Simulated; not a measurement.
# BH₃+ (quartet): one geometry, many settings

Aim: run BH₃+ (quartet) at one geometry under a spread of methods and options, and see what each costs and gives.

The runs use an electronic-structure code, Gaussian basis; the settings change from run to run.

38 further runs of the same task are left out: 8 for a known fault of the program, 12 that didn't finish, 18 set aside as unsound or not needed.

**1. What is computed**

The geometry is a PBE0/def2-TZVP stationary point (not a proven minimum) of the parent state, kept for this charge and spin.

4 atoms, charge 1, spin multiplicity 4.

Atoms are counted from 1 here; the program's logs count them from 0.

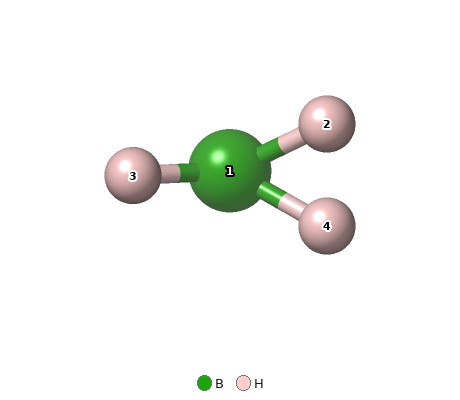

The structure; boron green, hydrogen pink; atoms are numbered from 1 in the order of the file.

**2. CASSCF(5,9)/6-31G**

File in.yaml:

```yaml
crystal:
  periodic: [false, false, false]
  atoms:
    - {symbol: B, position_ang: [-0.114887, 0.000009, 0.089052]}
    - {symbol: H, position_ang: [0.311423, 0.539087, -0.991887]}
    - {symbol: H, position_ang: [0.609492, -0.000048, 1.028622]}
    - {symbol: H, position_ang: [0.311340, -0.539134, -0.991888]}
basis:
  gaussian: {orbitals: 6-31G}
total_charge: 1
magnetization: {spin_polarized: false, initial_magnetization: 3}
correlation: {active_space: {window: {electrons: 5, orbitals: 9}}}
```

Run with:

```console
$ dft run in.yaml --threads 1 --pin off --events-out ev --progress --plain --max-ram 2393MiB
```

Standard output:

```text
Functional definition: HF
  name "HF"
  cite "Fock, Z. Phys. 61, 126 (1930) doi:10.1007/BF01340294"
  parent pbe
  exchange = exact_x
  correlation = 0
222 factors; integrals over basis functions are off by at most 4.9e-4 eV
mean field evaluation 1: about -699.7646 eV, gradient 1.0e1 eV
mean field evaluation 2: about -699.7700 eV, gradient 1.0e1 eV
mean field evaluation 4: about -700.9589 eV, gradient 1.5e0 eV
mean field evaluation 8: about -701.0336 eV, gradient 4.0e-4 eV
mean field -701.03359338 eV, -25.7625093792 hartree, gradient 1.2e-6 eV, S^2 3.750000; 0 other end points of the search recorded, 0 dependent functions left out
reference -701.03359338 eV, -25.7625093792 hartree; 5, 2 occupied and 10, 13 virtual orbitals, 222 factors
state -702.14519685 eV, -25.8033600533 hartree
Total energy: -702.14519685 eV, -25.8033600533 hartree
```

Wall time 3.9 s (1 thread of Arm Neoverse V2, shared host).

From the report: 1,134 determinants; active occupations 1.96, 1.00, 0.99, 0.99, 0.02, 0.02, 0.00, 0.00, 0.00.

**3. BCCD(T) on ROHF/6-31G**

in.yaml, as its differences from that of step 2:

```diff
@@ -11,2 +11,4 @@
 magnetization: {spin_polarized: false, initial_magnetization: 3}
-correlation: {active_space: {window: {electrons: 5, orbitals: 9}}}
+correlation: {method: bccd_t, electrons: outside_noble_gas}
+accuracy: high
+scf: {lower_state_search: off}
```

Same command.

Standard output:

```text
Functional definition: HF
  name "HF"
  cite "Fock, Z. Phys. 61, 126 (1930) doi:10.1007/BF01340294"
  parent pbe
  exchange = exact_x
  correlation = 0
these checks for a lower state are left out or cut short: stability, starts, cluster_reference, orbital_swaps, neighbouring_geometries, increment
353 factors; integrals over basis functions are off by at most 3.6e-9 eV
mean field evaluation 1: about -699.7646 eV, gradient 1.0e1 eV
mean field evaluation 2: about -699.7701 eV, gradient 1.0e1 eV
mean field evaluation 4: about -700.9590 eV, gradient 1.5e0 eV
mean field evaluation 8: about -701.0337 eV, gradient 4.0e-4 eV
mean field -701.03366255 eV, -25.7625119210 hartree, gradient 2.7e-8 eV, S^2 3.750000; 0 other end points of the search recorded, 0 dependent functions left out
1 core orbitals not correlated: weight in the atoms' cores, before any rotation towards them, 1.000 or more for the frozen orbitals, at most 0.000 for the correlated occupied ones
reference -701.03366255 eV, -25.7625119210 hartree; 4, 1 occupied and 10, 13 virtual orbitals, 353 factors
second order -0.90575408 eV of doubles, -0.01112622 eV of singles
cycle   1  -1.16060607 eV  change   -2.4e-1 eV  update   4.1e-2
cycle   2  -1.28183588 eV  change   -1.2e-1 eV  update   2.1e-2
cycle   3  -1.29888909 eV  change   -1.7e-2 eV  update   1.1e-2
cycle   4  -1.30163240 eV  change   -2.7e-3 eV  update   4.4e-3
cycle   5  -1.29968854 eV  change    1.9e-3 eV  update   9.7e-4
cycle   6  -1.30021992 eV  change   -5.3e-4 eV  update   2.6e-4
cycle   7  -1.30023668 eV  change   -1.7e-5 eV  update   8.0e-5
cycle   8  -1.30017336 eV  change    6.3e-5 eV  update   2.7e-5
cycle   9  -1.30020920 eV  change   -3.6e-5 eV  update   8.6e-6
cycle  10  -1.30019823 eV  change    1.1e-5 eV  update   2.3e-6
cycle  11  -1.30019872 eV  change   -4.9e-7 eV  update   6.8e-7
cycle  12  -1.30019904 eV  change   -3.2e-7 eV  update   2.4e-7
cycle  13  -1.30019906 eV  change   -2.1e-8 eV  update   5.9e-8
cycle  14  -1.30019904 eV  change    2.5e-8 eV  update   2.3e-8
cycle  15  -1.30019902 eV  change    1.3e-8 eV  update   1.3e-8
cycle  16  -1.30019906 eV  change   -4.0e-8 eV  update   3.7e-8
cycle  17  -1.30019909 eV  change   -3.1e-8 eV  update   1.4e-8
cycle  18  -1.30019910 eV  change   -1.3e-9 eV  update   3.6e-9
cycle  19  -1.30019909 eV  change    1.5e-9 eV  update   1.2e-9
cycle  20  -1.30019909 eV  change  -1.2e-11 eV  update  4.0e-10
perturbative correction -0.01653030 eV, -0.0006074772 hartree
Total energy: -702.35039194 eV, -25.8109008336 hartree
Checks for a lower state left out: stability, starts, cluster_reference, orbital_swaps, neighbouring_geometries, increment
```

It took 0.27 s on 1 thread of Arm Neoverse V2, shared host.

From the report: correlation -1.3167 eV; largest double amplitude 0.07.

**4. CCSD/6-31G**

in.yaml, as its differences from that of step 3:

```diff
@@ -10,5 +10,5 @@
 total_charge: 1
-magnetization: {spin_polarized: false, initial_magnetization: 3}
-correlation: {method: bccd_t, electrons: outside_noble_gas}
-accuracy: high
-scf: {lower_state_search: off}
+magnetization: {spin_polarized: true, initial_magnetization: 3}
+hamiltonian: {xc: {name: PBE0}}
+correlation: {method: ccsd, electrons: valence}
+output: {forces: true}
```

The command is unchanged.

Standard output:

```text
Functional definition: PBE0
  name "PBE0"
  cite "Adamo & Barone, J. Chem. Phys. 110, 6158 (1999) doi:10.1063/1.478522"
  cite "Perdew, Burke & Ernzerhof, Phys. Rev. Lett. 77, 3865 (1996) doi:10.1103/PhysRevLett.77.3865"
  parent pbe
  parameter a = 0.25
  parameter kappa = 0.804
  parameter beta = 0.06672455060314922
  exchange = (1 - a)*pbe_x(kappa = kappa, mu = beta*pi^2/3) + a*exact_x
  correlation = pbe_c(beta = beta)
222 factors; integrals over basis functions are off by at most 4.9e-4 eV
mean field evaluation 1: about -703.9755 eV, gradient 9.0e0 eV
mean field evaluation 2: about -703.9732 eV, gradient 9.0e0 eV
mean field evaluation 4: about -704.6395 eV, gradient 6.4e-1 eV
mean field evaluation 8: about -704.6499 eV, gradient 9.3e-3 eV
mean field evaluation 16: about -704.6499 eV, gradient 1.5e-6 eV
mean field -704.64989359 eV, -25.8954059604 hartree, gradient 1.5e-6 eV, S^2 3.750655; 0 other end points of the search recorded, 0 dependent functions left out
1 core orbitals not correlated: weight in the atoms' cores, before any rotation towards them, 1.000 or more for the frozen orbitals, at most 0.000 for the correlated occupied ones
reference -700.95567751 eV, -25.7596460238 hartree; 4, 1 occupied and 10, 13 virtual orbitals, 222 factors
second order -0.96735486 eV of doubles, -0.03966599 eV of singles
cycle   1  -1.25224588 eV  change   -2.5e-1 eV  update   3.9e-2
cycle   2  -1.35769305 eV  change   -1.1e-1 eV  update   1.5e-2
cycle   3  -1.36413480 eV  change   -6.4e-3 eV  update   4.8e-3
cycle   4  -1.36603012 eV  change   -1.9e-3 eV  update   1.9e-3
cycle   5  -1.36551292 eV  change    5.2e-4 eV  update   7.8e-4
cycle   6  -1.36594898 eV  change   -4.4e-4 eV  update   2.1e-4
cycle   7  -1.36597348 eV  change   -2.4e-5 eV  update   6.2e-5
cycle   8  -1.36593561 eV  change    3.8e-5 eV  update   2.0e-5
cycle   9  -1.36595447 eV  change   -1.9e-5 eV  update   5.7e-6
cycle  10  -1.36594965 eV  change    4.8e-6 eV  update   1.6e-6
the calculation of the forces begins
Total energy: -702.32162717 eV, -25.8098437477 hartree
Atom 0 at    -0.114887     0.000009     0.089052 Å, force    -4.705838     0.000366    -3.978956 eV/Å
Atom 1 at     0.311423     0.539087    -0.991887 Å, force     0.444881     1.161339     0.433090 eV/Å
Atom 2 at     0.609492    -0.000048     1.028622 Å, force     3.816256    -0.000297     3.112778 eV/Å
Atom 3 at     0.311340    -0.539134    -0.991888 Å, force     0.444701    -1.161409     0.433088 eV/Å
Dipole moment:     0.423770    -0.000033     0.054366 e Å
```

Run time: 0.57 s. Hardware: 1 thread of Arm Neoverse V2, shared host.

From the report: ⟨S²⟩ of the determinant 3.751 (pure quartet: 3.75); correlation -1.3659 eV; T1 0.011; largest double amplitude 0.07. The orbitals are Kohn-Sham ones, so correlation energy and T1 don't compare with those on Hartree-Fock orbitals.

**5. CCSD(T) on ROHF/aug-cc-pVDZ**

File in.yaml:

```yaml
crystal:
  periodic: [false, false, false]
  atoms:
    - {symbol: B, position_ang: [-0.114887, 0.000009, 0.089052]}
    - {symbol: H, position_ang: [0.311423, 0.539087, -0.991887]}
    - {symbol: H, position_ang: [0.609492, -0.000048, 1.028622]}
    - {symbol: H, position_ang: [0.311340, -0.539134, -0.991888]}
basis:
  gaussian: {orbitals: aug-cc-pVDZ}
total_charge: 1
magnetization: {spin_polarized: false, initial_magnetization: 3}
correlation: {method: ccsd_t, electrons: valence}
```

Launched as before.

Standard output:

```text
Functional definition: HF
  name "HF"
  cite "Fock, Z. Phys. 61, 126 (1930) doi:10.1007/BF01340294"
  parent pbe
  exchange = exact_x
  correlation = 0
480 factors; integrals over basis functions are off by at most 8.6e-4 eV
mean field evaluation 1: about -700.5066 eV, gradient 1.1e1 eV
mean field evaluation 2: about -700.5079 eV, gradient 1.1e1 eV
mean field evaluation 4: about -701.8139 eV, gradient 1.8e0 eV
mean field evaluation 8: about -701.9159 eV, gradient 1.1e-1 eV
mean field evaluation 16: about -701.9031 eV, gradient 7.9e-1 eV
mean field -701.91623153 eV, -25.7949457327 hartree, gradient 2.5e-6 eV, S^2 3.750000; 0 other end points of the search recorded, 0 dependent functions left out
1 core orbitals not correlated: weight in the atoms' cores, before any rotation towards them, 1.000 or more for the frozen orbitals, at most 0.000 for the correlated occupied ones
reference -701.91623153 eV, -25.7949457327 hartree; 4, 1 occupied and 45, 48 virtual orbitals, 480 factors
second order -1.53790004 eV of doubles, -0.02743827 eV of singles
cycle   1  -1.87669988 eV  change   -3.1e-1 eV  update   4.4e-2
cycle   2  -2.00533244 eV  change   -1.3e-1 eV  update   2.2e-2
cycle   3  -2.02672375 eV  change   -2.1e-2 eV  update   1.2e-2
cycle   4  -2.03171345 eV  change   -5.0e-3 eV  update   4.6e-3
cycle   5  -2.03308393 eV  change   -1.4e-3 eV  update   1.5e-3
cycle   6  -2.03300108 eV  change    8.3e-5 eV  update   4.1e-4
cycle   7  -2.03317253 eV  change   -1.7e-4 eV  update   1.2e-4
cycle   8  -2.03312500 eV  change    4.8e-5 eV  update   3.6e-5
cycle   9  -2.03312620 eV  change   -1.2e-6 eV  update   1.2e-5
cycle  10  -2.03313138 eV  change   -5.2e-6 eV  update   4.1e-6
perturbative correction -0.04784945 eV, -0.0017584349 hartree
Total energy: -703.99721235 eV, -25.8714203676 hartree
```

Run time: 0.57 s. Hardware: 1 thread of Arm Neoverse V2, shared host.

From the report: correlation -2.0810 eV; T1 0.030; largest double amplitude 0.05.

**6. CCSDTQ/STO-3G**

in.yaml, as its differences from that of step 5:

```diff
@@ -8,5 +8,7 @@
 basis:
-  gaussian: {orbitals: aug-cc-pVDZ}
+  gaussian: {orbitals: STO-3G}
 total_charge: 1
-magnetization: {spin_polarized: false, initial_magnetization: 3}
-correlation: {method: ccsd_t, electrons: valence}
+magnetization: {spin_polarized: true, initial_magnetization: 3}
+hamiltonian: {xc: {name: r2SCAN}}
+correlation: {method: ccsdtq, electrons: all}
+output: {forces: true}
```

Launched as before.

Standard output:

```text
Functional definition: r2SCAN
  name "r2SCAN"
  cite "Furness, Kaplan, Ning, Perdew & Sun, J. Phys. Chem. Lett. 11, 8208 (2020) doi:10.1021/acs.jpclett.0c02405"
  cite "Furness, Kaplan, Ning, Perdew & Sun, J. Phys. Chem. Lett. 11, 9248 (2020) doi:10.1021/acs.jpclett.0c03077"
  parent r2scan
  parameter k0 = 0.174
  parameter k1 = 0.065
  parameter a1 = 4.9479
  exchange = r2scan_x(k0 = k0, k1 = k1, a1 = a1)
  correlation = r2scan_c
108 factors; integrals over basis functions are off by at most 1.8e-8 eV
mean field evaluation 1: about -696.3456 eV, gradient 4.6e0 eV
mean field evaluation 2: about -696.3187 eV, gradient 4.6e0 eV
mean field evaluation 4: about -696.5709 eV, gradient 5.3e-1 eV
mean field evaluation 8: about -696.5752 eV, gradient 5.2e-3 eV
mean field evaluation 16: about -696.5752 eV, gradient 5.7e-7 eV
mean field -696.57515653 eV, -25.5986648469 hartree, gradient 5.7e-7 eV, S^2 3.750151; 0 other end points of the search recorded, 0 dependent functions left out
reference -692.25726014 eV, -25.4399850811 hartree; 5, 2 occupied and 3, 6 virtual orbitals, 108 factors
second order -0.65589694 eV of doubles, -0.03843900 eV of singles
cycle   1  -0.91930928 eV  change   -2.2e-1 eV  update   4.1e-2
cycle   2  -1.04458490 eV  change   -1.3e-1 eV  update   1.7e-2
cycle   3  -1.05199740 eV  change   -7.4e-3 eV  update   4.7e-3
cycle   4  -1.05523258 eV  change   -3.2e-3 eV  update   2.1e-3
cycle   5  -1.05444148 eV  change    7.9e-4 eV  update   8.4e-4
cycle   6  -1.05518095 eV  change   -7.4e-4 eV  update   2.0e-4
cycle   7  -1.05506781 eV  change    1.1e-4 eV  update   6.3e-5
cycle   8  -1.05503722 eV  change    3.1e-5 eV  update   1.9e-5
cycle   9  -1.05506407 eV  change   -2.7e-5 eV  update   4.7e-6
cycle  10  -1.05505741 eV  change    6.7e-6 eV  update   1.7e-6
cycle  11  -1.05505712 eV  change    2.9e-7 eV  update   5.1e-7
the calculation of the forces begins
Total energy: -693.31231726 eV, -25.4787577152 hartree
Atom 0 at    -0.114887     0.000009     0.089052 Å, force    -5.697782     0.000443    -4.206482 eV/Å
Atom 1 at     0.311423     0.539087    -0.991887 Å, force     0.612508     2.443238     0.281803 eV/Å
Atom 2 at     0.609492    -0.000048     1.028622 Å, force     4.473144    -0.000348     3.642880 eV/Å
Atom 3 at     0.311340    -0.539134    -0.991888 Å, force     0.612131    -2.443333     0.281799 eV/Å
Dipole moment:     0.358457    -0.000028     0.073513 e Å
```

Run time: 32 s. Hardware: 1 thread of Arm Neoverse V2, shared host.

From the report: ⟨S²⟩ of the determinant 3.750 (pure quartet: 3.75); correlation -1.0551 eV; T1 0.011; largest double amplitude 0.09. The orbitals are Kohn-Sham ones, so correlation energy and T1 don't compare with those on Hartree-Fock orbitals.

**7. The runs in one table**

```
                             level         correlated  functions  energy (eV)    time
                 CASSCF(5,9)/6-31G                            15    -702.1452   3.9 s
             BCCD(T) on ROHF/6-31G  outside noble gas         15    -702.3504  0.27 s
     CCSD/6-31G (on PBE0 orbitals)            valence         15    -702.3216  0.57 s
       CCSD(T) on ROHF/aug-cc-pVDZ            valence         50    -703.9972  0.57 s
CCSDTQ/STO-3G (on r2SCAN orbitals)                all          8    -693.3123    32 s
```

**8. Outcome**

```
quantity                                     value
    runs                                         5
quickest             BCCD(T) on ROHF/6-31G, 0.27 s
 slowest  CCSDTQ/STO-3G (on r2SCAN orbitals), 32 s
```

In words: Total energies in different bases, with other cores or another treatment of relativity can't be set against each other. CCSDTQ/STO-3G (on r2SCAN orbitals) took 117 times as long as BCCD(T) on ROHF/6-31G; the jobs differ in more than the method.
